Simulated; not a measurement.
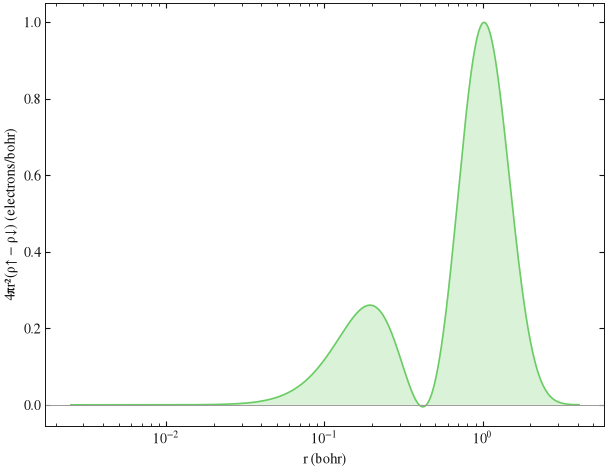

System: the calcium ion Ca³⁺, configuration [Ne] 3s2 3p5 (high spin). Method: scalar-relativistic Kohn-Sham, PBE, spin-polarised, spherical densities, point nucleus; computed with the in-house radial solver.

```
Z 20
configuration [Ne] 3s2 3p5
relativity scalar-relativistic
functional pbe,pbe
spin polarised
nucleus point
c 137.035999084
```

The plot shows the radial spin density.

What does the plot show?

The curve integrates to 1 unpaired electron, held by 3p (+1). Its largest value, 0.999 electrons/bohr, lies near r = 1.0 bohr. Regions of the opposite sign are negligible.

The run behind this took 0.15 s (wall time) on one thread (processor not recorded).
